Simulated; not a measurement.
# Al3BAs2: a trial structure relaxed, part 2 of 3

Where does this trial cell of Al3BAs2 go when cell and atoms are let free?

DFT PBE, scalar-relativistic, plane waves, PAW. The steps go on from the part before.

## (4) Full relaxation

The end of the coarse run is made exact in the group found at a tolerance of 0.06 Å and reduced to its primitive cell.

Input file input.yaml:

```yaml
crystal:
  lattice:
    - [5.8320656955, 0.0, 0.0]
    - [-2.9160328477, 5.0507170488, 0.0]
    - [0.0, 0.0, 4.0316923168]
  atoms:
    - { symbol: Al, position: [0.5, 0.0, 0.5] }
    - { symbol: Al, position: [0.5, 0.5, 0.5] }
    - { symbol: Al, position: [0.0, 0.5, 0.5] }
    - { symbol: B, position: [0.0, 0.0, 0.0] }
    - { symbol: As, position: [0.6666666667, 0.3333333333, 0.0] }
    - { symbol: As, position: [0.3333333333, 0.6666666667, 0.0] }
basis:
  ecutwfc: 420
kpoints:
  mp_grid: { grid: [6, 6, 10] }
hamiltonian:
  xc: pbe
scf:
  occupations: { method: gaussian, width: 0.1 }
output:
  forces: true
  stress: true
  eigenvalues: true
  write_density: true
  write_potential: true
  elf: true
  volumetric_format: npy
relax:
  adjacent_minimum: "off"
  f_tol: 0.01
  max_steps: 80
  cell: { stress_tol: 0.05 }
```

Run with:

```
> dft run input.yaml --threads 1 --pin off --max-ram 2560MiB --backend cpu --events-out ev --progress --plain --runs-dir out
```

The log of the run:

```text
Warning: RAYON_NUM_THREADS=1 ignored (pool sized by the plan → 1); use --threads N
Engine: dft, x86_64-unknown-linux-gnu
Pseudopotentials: kind: paw
Pseudopotential: Al, paw, valence charge 3, recommended cutoff 420 eV (normal), Al.paw
Pseudopotential: B, paw, valence charge 3, recommended cutoff 420 eV (normal), B.paw
Pseudopotential: As, paw, valence charge 15, recommended cutoff 420 eV (normal), As.paw
Functional definition: PBE
  parameter kappa = 0.804
  parameter beta = 0.06672455060314922
  exchange = pbe_x(kappa = kappa, mu = beta*pi^2/3)
  correlation = pbe_c(beta = beta)
Crystal: 6 atoms, lattice volume = 118.758 Å³
Basis set: ecut = 420 eV, 2341 PW (Γ), exchange–correlation on 80×80×54 points (8 copies of the dense FFT grid, shifted against one another)
Bands: 27, of which v1, the nominal top of the filled ones, is band 21 counted from 1 (20 counted from 0)
Symmetry: 24 space group operations
Space group: P6/mmm (ITA 191), of the structure as read, at distance tolerance 4.9e-5 Å
k-points: 42 of 360
Non-local potential: Al, projectors of the file, l = 0: 2, l = 1: 2, l = 2: 1
Non-local potential: B, projectors of the file, l = 0: 2, l = 1: 2, l = 2: 1
Non-local potential: As, projectors of the file, l = 0: 2, l = 1: 2, l = 2: 3, l = 3: 1
PAW form: soft (Blöchl's): semilocal exchange-correlation on the pseudo side does not see the compensation charge
PAW one-centre angular grid: Al, 110 points (default); XC on 64 Gauss nodes
PAW one-centre angular grid: B, 110 points (default); XC on 64 Gauss nodes
PAW one-centre angular grid: As, 590 points (default); XC on 64 Gauss nodes
Initial density: superposition of atomic densities (neutral atoms: chi_scale 0, normalization atom), corrected by the library's trained network
Initial wavefunctions: pseudopotential atomic-orbital guess
Functional: x = pbe(κ = 0.804, μ = 0.2195149727645171), c = pbe(β = 0.06672455060314922)
SCF iter   1: F=—  HF=-11475.193049 eV  |F-HF|=—  |Δ(HF+E_count)|=         —  Δρ=3.25e-3  dr2=3.94e-2  ethr=1.77e-3  ⟨swp⟩=6.1  Hψ=5176  notcnv=0
preconditioner: auto → Kerker (q_TF=auto, 2.294 Å⁻¹)  [metal: Δε(μ)=0.031 eV  Ē_g=6.821 eV  σ=0.100 eV  W_gap=0.17  n_scr=26 (ndim 8)  ℏωp=16.0 eV  f_vac=0.000  D(μ)=2.97/eV (n_scr^D=20)]
SCF iter   2: F=—  HF=-11475.187716 eV  |F-HF|=—  |Δ(HF+E_count)|=   5.33e-3  Δρ=1.84e-3  dr2=1.03e-2  ethr=9.38e-5  ⟨swp⟩=1.0  Hψ=1470  notcnv=0  defer=1
SCF iter   3: F=—  HF=-11475.185671 eV  |F-HF|=—  |Δ(HF+E_count)|=   2.04e-3  Δρ=5.17e-4  dr2=1.25e-3  ethr=2.44e-5  ⟨swp⟩=2.3  Hψ=1432  notcnv=0  defer=1
SCF iter   4: F=—  HF=-11475.185479 eV  |F-HF|=—  |Δ(HF+E_count)|=   1.92e-4  Δρ=1.87e-4  dr2=7.38e-5  ethr=2.97e-6  ⟨swp⟩=2.2  Hψ=1289  notcnv=0  defer=3
SCF iter   5: F=—  HF=-11475.185465 eV  |F-HF|=—  |Δ(HF+E_count)|=   1.41e-5  Δρ=7.55e-5  dr2=1.59e-5  ethr=1.76e-7  ⟨swp⟩=2.0  Hψ=1975  notcnv=0  defer=3
SCF iter   6: F=—  HF=-11475.185455 eV  |F-HF|=—  |Δ(HF+E_count)|=   9.71e-6  Δρ=3.38e-5  dr2=1.97e-6  ethr=3.78e-8  ⟨swp⟩=2.0  Hψ=1973  notcnv=0  defer=3
SCF iter   7: F=—  HF=-11475.185456 eV  |F-HF|=—  |Δ(HF+E_count)|=   8.42e-7  Δρ=8.74e-6  dr2=1.24e-7  ethr=4.69e-9  ⟨swp⟩=2.0  Hψ=1392  notcnv=0  defer=3
SCF iter   8: F=-11475.185456 eV  HF=-11475.185456 eV  |F-HF|=1.94e-9  |Δ(HF+E_count)|=   3.87e-8  Δρ=1.66e-6  dr2=5.17e-9  ethr=2.38e-10  ⟨swp⟩=10.6  Hψ=7050  notcnv=0
SCF 1 converged in 8 iterations: F = -11475.185456 eV  dr2 = 5.17e-9
relax step   1: F+E_penalty+E_count = -11475.18545611 eV  Δ(F+E_penalty+E_count) = +0.000e0 eV  max|allowed force component| = 1.195e-17 eV/Å  Δτ_max = 0.0000 Å  P = +0.346 GPa  Ω = 118.758 Å³  (8 SCF iters, dr2 threshold 1.00e-7 eV, accepted)
Crystal: 6 atoms, lattice volume = 120.500 Å³
Basis set: ecut = 420 eV, 2353 PW (Γ), exchange–correlation on 80×80×54 points (8 copies of the dense FFT grid, shifted against one another)
Initial density: handed on by an earlier stage of this run
Initial wavefunctions: those handed on with the density
iter 1 solved again at ethr=2.00e-5 eV; its pass at ethr=3.10e-3 eV (dr2=8.38e-3 eV) is discarded
SCF iter   1: F=—  HF=-11475.211769 eV  |F-HF|=—  |Δ(HF+E_count)|=         —  Δρ=1.73e-3  dr2=8.33e-3  ethr=2.00e-5  ⟨swp⟩=1.0  Hψ=6442  notcnv=0
preconditioner: auto → Kerker (q_TF=auto, 2.289 Å⁻¹)  [metal: Δε(μ)=0.011 eV  Ē_g=6.813 eV  σ=0.100 eV  W_gap=0.06  n_scr=26 (ndim 8)  ℏωp=15.9 eV  f_vac=0.000  D(μ)=3.57/eV (n_scr^D=26)]
SCF iter   2: F=—  HF=-11475.210108 eV  |F-HF|=—  |Δ(HF+E_count)|=   1.66e-3  Δρ=8.70e-4  dr2=2.09e-3  ethr=1.98e-5  ⟨swp⟩=1.5  Hψ=1155  notcnv=0
SCF iter   3: F=—  HF=-11475.209576 eV  |F-HF|=—  |Δ(HF+E_count)|=   5.32e-4  Δρ=2.12e-4  dr2=9.29e-5  ethr=4.97e-6  ⟨swp⟩=3.0  Hψ=2132  notcnv=0
SCF iter   4: F=—  HF=-11475.209466 eV  |F-HF|=—  |Δ(HF+E_count)|=   1.11e-4  Δρ=1.00e-4  dr2=1.23e-5  ethr=2.21e-7  ⟨swp⟩=2.0  Hψ=1997  notcnv=0
SCF iter   5: F=—  HF=-11475.209464 eV  |F-HF|=—  |Δ(HF+E_count)|=   2.03e-6  Δρ=2.16e-5  dr2=9.25e-7  ethr=2.93e-8  ⟨swp⟩=2.4  Hψ=1613  notcnv=0
SCF iter   6: F=-11475.209464 eV  HF=-11475.209464 eV  |F-HF|=5.07e-9  |Δ(HF+E_count)|=   3.06e-8  Δρ=6.88e-6  dr2=6.16e-8  ethr=1.43e-9  ⟨swp⟩=9.2  Hψ=7664  notcnv=0
SCF 2 converged in 6 iterations: F = -11475.209464 eV  dr2 = 6.16e-8
relax step   2: F+E_penalty+E_count = -11475.20946370 eV  Δ(F+E_penalty+E_count) = -2.401e-2 eV  max|allowed force component| = 3.662e-18 eV/Å  Δτ_max = 0.0000 Å  P = -0.074 GPa  Ω = 120.500 Å³  energy of the carried Pulay correction = -3.784e-4 eV  (6 SCF iters, dr2 threshold 6.00e-7 eV, accepted)
Crystal: 6 atoms, lattice volume = 121.653 Å³
Basis set: ecut = 420 eV, 2377 PW (Γ), exchange–correlation on 80×80×54 points (8 copies of the dense FFT grid, shifted against one another)
iter 1 solved again at ethr=1.43e-5 eV; its pass at ethr=3.10e-3 eV (dr2=6.02e-3 eV) is discarded
SCF iter   1: F=—  HF=-11475.239014 eV  |F-HF|=—  |Δ(HF+E_count)|=         —  Δρ=1.58e-3  dr2=5.96e-3  ethr=1.43e-5  ⟨swp⟩=1.2  Hψ=6635  notcnv=0
preconditioner: auto → Kerker (q_TF=auto, 2.285 Å⁻¹)  [metal: Δε(μ)=0.027 eV  Ē_g=6.812 eV  σ=0.100 eV  W_gap=0.15  n_scr=26 (ndim 8)  ℏωp=15.8 eV  f_vac=0.000  D(μ)=3.43/eV (n_scr^D=26)]
SCF iter   2: F=—  HF=-11475.237912 eV  |F-HF|=—  |Δ(HF+E_count)|=   1.10e-3  Δρ=8.96e-4  dr2=1.86e-3  ethr=1.42e-5  ⟨swp⟩=1.4  Hψ=1157  notcnv=0
SCF iter   3: F=—  HF=-11475.237505 eV  |F-HF|=—  |Δ(HF+E_count)|=   4.07e-4  Δρ=1.75e-4  dr2=4.09e-5  ethr=4.43e-6  ⟨swp⟩=3.0  Hψ=2103  notcnv=0
SCF iter   4: F=—  HF=-11475.237362 eV  |F-HF|=—  |Δ(HF+E_count)|=   1.43e-4  Δρ=9.63e-5  dr2=1.11e-5  ethr=9.73e-8  ⟨swp⟩=2.0  Hψ=2017  notcnv=0
SCF iter   5: F=—  HF=-11475.237363 eV  |F-HF|=—  |Δ(HF+E_count)|=   7.59e-7  Δρ=2.52e-5  dr2=1.08e-6  ethr=2.64e-8  ⟨swp⟩=2.5  Hψ=1514  notcnv=0
SCF iter   6: F=-11475.237363 eV  HF=-11475.237363 eV  |F-HF|=1.42e-8  |Δ(HF+E_count)|=   1.21e-7  Δρ=9.48e-6  dr2=2.21e-7  ethr=1.43e-9  ⟨swp⟩=9.6  Hψ=7971  notcnv=0
SCF 3 converged in 6 iterations: F = -11475.237363 eV  dr2 = 2.21e-7
relax step   3: F+E_penalty+E_count = -11475.23736304 eV  Δ(F+E_penalty+E_count) = -2.790e-2 eV  max|allowed force component| = 3.662e-18 eV/Å  Δτ_max = 0.0000 Å  P = -0.125 GPa  Ω = 121.653 Å³  energy of the carried Pulay correction = -6.100e-4 eV  (6 SCF iters, dr2 threshold 6.00e-7 eV, accepted)
[... from here on, the SCF cycles and remarks between the steps are left out ...]
relax step   4: F+E_penalty+E_count = -11475.32843014 eV  Δ(F+E_penalty+E_count) = -9.107e-2 eV  max|allowed force component| = 4.048e-18 eV/Å  Δτ_max = 0.0000 Å  P = -0.124 GPa  Ω = 124.049 Å³  energy of the carried Pulay correction = -1.051e-3 eV  (7 SCF iters, dr2 threshold 6.00e-7 eV, accepted)
relax step   5: F+E_penalty+E_count = -11475.33376564 eV  Δ(F+E_penalty+E_count) = -5.336e-3 eV  max|allowed force component| = 6.746e-18 eV/Å  Δτ_max = 0.0000 Å  P = +0.735 GPa  Ω = 124.849 Å³  energy of the carried Pulay correction = -1.135e-3 eV  (7 SCF iters, dr2 threshold 6.00e-7 eV, accepted)
relax step   6: F+E_penalty+E_count = -11475.34291124 eV  Δ(F+E_penalty+E_count) = -9.146e-3 eV  max|allowed force component| = 4.530e-18 eV/Å  Δτ_max = 0.0000 Å  P = -0.125 GPa  Ω = 124.976 Å³  energy of the carried Pulay correction = -1.223e-3 eV  (7 SCF iters, dr2 threshold 6.00e-7 eV, accepted)
relax step   7: F+E_penalty+E_count = -11475.34922198 eV  Δ(F+E_penalty+E_count) = -6.311e-3 eV  max|allowed force component| = 4.626e-18 eV/Å  Δτ_max = 0.0000 Å  P = -0.357 GPa  Ω = 126.482 Å³  energy of the carried Pulay correction = -1.521e-3 eV  (6 SCF iters, dr2 threshold 6.00e-7 eV, accepted)
relax step   8: F+E_penalty+E_count = -11475.35062946 eV  Δ(F+E_penalty+E_count) = -1.407e-3 eV  max|allowed force component| = 6.939e-18 eV/Å  Δτ_max = 0.0000 Å  P = +0.016 GPa  Ω = 125.434 Å³  energy of the carried Pulay correction = -1.296e-3 eV  (4 SCF iters, dr2 threshold 3.72e-7 eV, accepted)
relax step   9: F+E_penalty+E_count = -11475.35818310 eV  Δ(F+E_penalty+E_count) = -7.554e-3 eV  max|allowed force component| = 6.939e-18 eV/Å  Δτ_max = 0.0000 Å  P = +0.090 GPa  Ω = 125.434 Å³  stress off target by 1.48e-1 GPa  SCF on the basis re-selected at this cell (its energy is not comparable with the rows above)  (7 SCF iters)
relax step  10: F+E_penalty+E_count = -11475.35838814 eV  Δ(F+E_penalty+E_count) = -2.050e-4 eV  max|allowed force component| = 3.469e-18 eV/Å  Δτ_max = 0.0000 Å  P = +0.011 GPa  Ω = 125.757 Å³  energy of the carried Pulay correction = -6.464e-5 eV  (5 SCF iters, dr2 threshold 5.47e-8 eV, accepted)
iter 1 solved again at ethr=1.30e-7 eV; its pass at ethr=3.10e-3 eV (dr2=5.46e-5 eV) is discarded
SCF iter   1: F=—  HF=-11475.358505 eV  |F-HF|=—  |Δ(HF+E_count)|=         —  Δρ=7.40e-6  dr2=3.79e-8  ethr=1.30e-7  ⟨swp⟩=3.0  Hψ=7883  notcnv=0
preconditioner: auto → Kerker (q_TF=auto, 2.273 Å⁻¹)  [metal: Δε(μ)=0.014 eV  Ē_g=6.971 eV  σ=0.100 eV  W_gap=0.08  n_scr=26 (ndim 8)  ℏωp=15.5 eV  f_vac=0.000  D(μ)=3.30/eV (n_scr^D=26)]
SCF iter   2: F=—  HF=-11475.358453 eV  |F-HF|=—  |Δ(HF+E_count)|=   5.27e-5  Δρ=4.41e-6  dr2=2.16e-8  ethr=9.04e-11  ⟨swp⟩=2.5  Hψ=1653  notcnv=0
SCF iter   3: F=—  HF=-11475.358453 eV  |F-HF|=—  |Δ(HF+E_count)|=   9.89e-8  Δρ=1.34e-6  dr2=2.75e-9  ethr=5.15e-11  ⟨swp⟩=2.0  Hψ=1422  notcnv=0
SCF iter   4: F=—  HF=-11475.358453 eV  |F-HF|=—  |Δ(HF+E_count)|=  6.82e-10  Δρ=8.66e-7  dr2=5.19e-10  ethr=6.55e-12  ⟨swp⟩=2.1  Hψ=1313  notcnv=0
SCF iter   5: F=-11475.358453 eV  HF=-11475.358453 eV  |F-HF|=1.26e-10  |Δ(HF+E_count)|=   4.02e-9  Δρ=2.38e-7  dr2=5.17e-11  ethr=1.00e-12  ⟨swp⟩=4.4  Hψ=5310  notcnv=0
SCF 11 converged in 5 iterations: F = -11475.358453 eV  dr2 = 5.17e-11
relax step  11: F+E_penalty+E_count = -11475.35845291 eV  Δ(F+E_penalty+E_count) = -6.477e-5 eV  max|allowed force component| = 6.843e-18 eV/Å  Δτ_max = 0.0000 Å  P = +0.011 GPa  Ω = 125.757 Å³  stress off target by 1.18e-2 GPa  SCF on the basis re-selected at this cell (its energy is not comparable with the rows above)  (5 SCF iters)
basis re-selected at this cell: Δ(F+E_penalty+E_count) = -6.477e-5 eV, ΔP = +0.000 GPa vs the last step (what re-selecting the basis moved, of the pressure what is left beyond the Pulay correction that the steps carried, after the strain that the cell walked since its last selection, with what the two solves' SCF thresholds leave and, on support functions, any second-order correction that the steps lacked; it is no measure of the basis error at this ecutwfc). This SCF's stress stands 1.18e-2 GPa from its target on what of the cell is left free (relax.cell.stress_tol is 5.00e-2 GPa) and its largest allowed force component is 6.84e-18 eV/Å (relax.f_tol is 1.00e-2 eV/Å): within both
SCF converged after 5 iterations
Free energy (F): -11475.358453 eV
Harris-Foulkes:  -11475.358453 eV  (|F-HF|=1.26e-10)
Internal energy: -11475.341967 eV  (E = F + TS)
E sigma→0 (E₀):  -11475.350210 eV
Entropy (-TS):   -0.016486 eV (-2.748 meV/atom)
Fermi energy:    6.717945 eV
--- Per-component energies (eV) ---
  E_band       = -550.809345
  E_kinetic    = 303.640116
  E_local      = -4874.060509  (includes V_loc(G=0)·N_el)
  E_nonlocal   = -1292.738864
  E_hartree    = 2568.221645
  E_xc         = -302.861721
  E_vxc        = -274.468867  (∫ρ·V_xc dr)
  E_paw        = -5150.628056  (= ΣΔE_a)
  E_vpaw       = 450.375842  (= ΣTr[D̂ρ^β])
  E_aug_tail   = 0.000009  (compensation charges beyond the density's cutoff)
  E_ewald      = -2726.914586
  E_smearing   = -0.016486  (= −TS)
  E_closure    = -0.000000  (closes the sum)
  Σ components = -11475.358453   (vs F -11475.358453, Δ=0.00e0)
--- Forces (eV/Å), atoms counted from 1 ---
  atom   1  Al     0.00000000     0.00000000     0.00000000
  atom   2  Al     0.00000000     0.00000000     0.00000000
  atom   3  Al    -0.00000000    -0.00000000     0.00000000
  atom   4  B      0.00000000    -0.00000000     0.00000000
  atom   5  As     0.00000000     0.00000000     0.00000000
  atom   6  As    -0.00000000    -0.00000000     0.00000000
  max |Σ_I F_I| component: 5.78e-19 eV/Å
--- Stress (GPa, compression-positive) ---
        0.011796      -0.000000       0.000000
       -0.000000       0.011796      -0.000000
        0.000000      -0.000000       0.010413
  P = ⅓ Tr σ = 0.0113 GPa (0.113 kbar)
--- Band table (eV; the first three rows and the last of 42) ---
  k-point 0: bands = ["-29.0953", "-29.0953", "-29.0946", "-29.0946", "-29.0944", "-29.0927", "-29.0819", "-29.0819", "-29.0800", "-29.0800", "-6.6840", "-5.0769", "0.1571", "0.1571", "1.0073", "2.6735", "2.6735", "4.0819", "5.5257", "5.9398", "7.3677", "7.3677", "8.9921", "9.0087", "9.9165", "10.7529", "10.7529"]
  k-point 1: bands = ["-29.0954", "-29.0954", "-29.0948", "-29.0948", "-29.0938", "-29.0922", "-29.0818", "-29.0818", "-29.0800", "-29.0800", "-6.5873", "-4.9928", "0.2667", "0.2667", "1.0672", "2.7779", "2.7779", "2.9019", "4.6079", "7.0521", "7.4321", "7.4321", "8.6784", "9.2248", "9.2248", "10.1288", "10.3027"]
  k-point 2: bands = ["-29.0959", "-29.0959", "-29.0951", "-29.0951", "-29.0923", "-29.0907", "-29.0818", "-29.0818", "-29.0800", "-29.0800", "-6.3054", "-4.7511", "0.5916", "0.5916", "1.0283", "1.4798", "3.0878", "3.0878", "3.0974", "7.5005", "7.5005", "7.5365", "7.6103", "7.6103", "8.7570", "9.3707", "9.3707"]
  k-point 41: bands = ["-29.0972", "-29.0966", "-29.0966", "-29.0959", "-29.0878", "-29.0878", "-29.0824", "-29.0807", "-29.0807", "-29.0792", "-4.5745", "-4.5745", "-0.9961", "-0.9961", "1.0420", "2.9773", "3.0508", "3.5583", "3.5583", "5.7218", "5.7218", "6.0601", "6.3851", "7.9642", "7.9642", "9.3955", "10.0767"]
--- Relaxed structure (9 steps of the walk, 9 accepted, 2 SCFs on fresh bases) ---
  F+E_penalty+E_count = -11475.35845291 eV   max|allowed force component| = 6.843e-18 eV/Å   (the final SCF, on the basis selected at the relaxed cell)
  cell:  # Å, volume = 125.7571 Å³
    - [6.34673344790522, -3.1415013099331515e-11, 0.0]
    - [-3.1733667239254038, 5.496432396950029, 0.0]
    - [0.0, 0.0, 3.604967943374015]
  atoms:
    - { symbol: Al, position: [0.5, -4.0389678347315804e-28, 0.5] }
    - { symbol: Al, position: [0.5, 0.5000000000000001, 0.5] }
    - { symbol: Al, position: [2.7755575615628914e-17, 0.5000000000000001, 0.5] }
    - { symbol: B, position: [2.4878522752770326e-35, 2.5156403943082677e-36, 0.0] }
    - { symbol: As, position: [0.6666666666666667, 0.3333333333333333, 0.0] }
    - { symbol: As, position: [0.33333333333333326, 0.6666666666666669, 0.0] }
```

It took 2 min on 1 thread of Intel Xeon at 2.70GHz, shared host; peak memory 0.49 GiB.

The steps of the relaxation:

```
step  E - E(step 1) (eV/cell)  largest force component (eV/Å)  pressure (GPa)  volume (Å³)
   1                   0.0000                          0.0000            0.35       118.76
   2                  -0.0240                          0.0000           -0.07       120.50
   3                  -0.0519                          0.0000           -0.13       121.65
   4                  -0.1430                          0.0000           -0.12       124.05
   5                  -0.1483                          0.0000            0.74       124.85
   6                  -0.1575                          0.0000           -0.13       124.98
   7                  -0.1638                          0.0000           -0.36       126.48
   8                  -0.1652                          0.0000            0.02       125.43
   9                  -0.1727                          0.0000            0.09       125.43
  10                  -0.1729                          0.0000            0.01       125.76
  11                  -0.1730                          0.0000            0.01       125.76
```

Step 1 is the start. Steps 9, 11 each repeat the geometry before them on a plane-wave basis chosen anew, so the energy can jump there without any move.

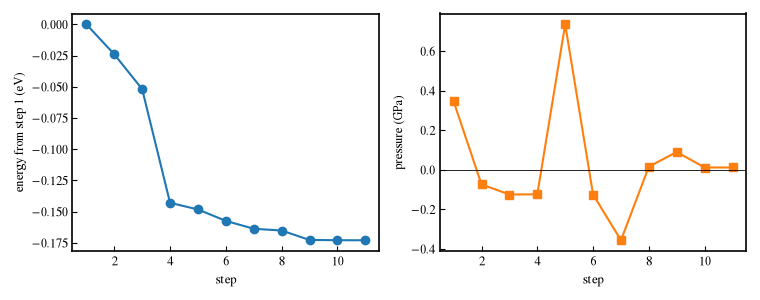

Energy and pressure along the relaxation.

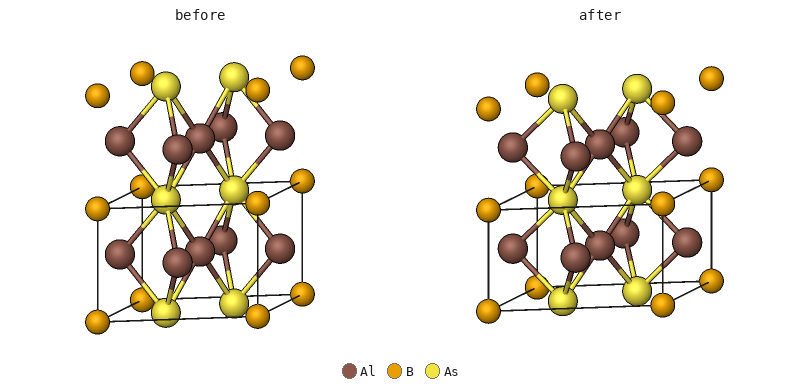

The structure before (left) and after (right) the relaxation, drawn at the same scale.

|  | before | after | change |
| --- | --- | --- | --- |
| a (Å) | 5.832 | 6.347 | +8.8 % |
| b (Å) | 5.832 | 6.347 | +8.8 % |
| c (Å) | 4.032 | 3.605 | -10.6 % |
| volume (Å³/atom) | 19.79 | 20.96 | +5.9 % |
| shortest distance (Å) | 2.626 | 2.570 | -2.1 % |
| space group (0.01 Å) | P6/mmm | P6/mmm | same |

The run keeps the 24 symmetry operations of the start, so it could not have lowered the symmetry.

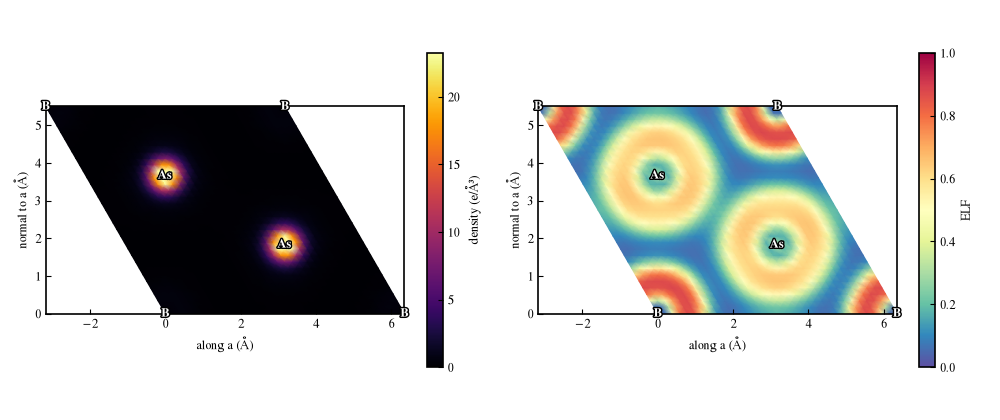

Density (left) and ELF (right) in a lattice plane of the grid's cell (edges 6.35 and 6.35 Å, at 0.000 of the third edge), which holds B and As. Only atoms in the plane are labelled; the density scale stops at 23.25 e/Å³. Both are smooth fields of the valence electrons: close to the nuclei they are not physical.

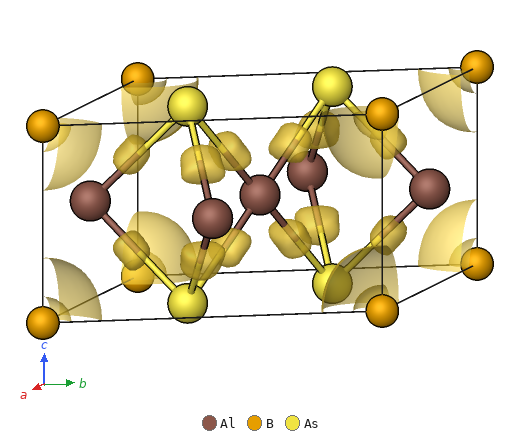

Surface of ELF = 0.72, drawn in one cell.

Maxima of ELF outside the ion cores: 0.91 in the shell around B, 0.8 Å from B; 0.78 on the Al–As line, 1.1 Å from Al; 0.58 beside Al, off the lines to its neighbours, 1.1 Å from Al.

(Continued in part 3 of 3.)
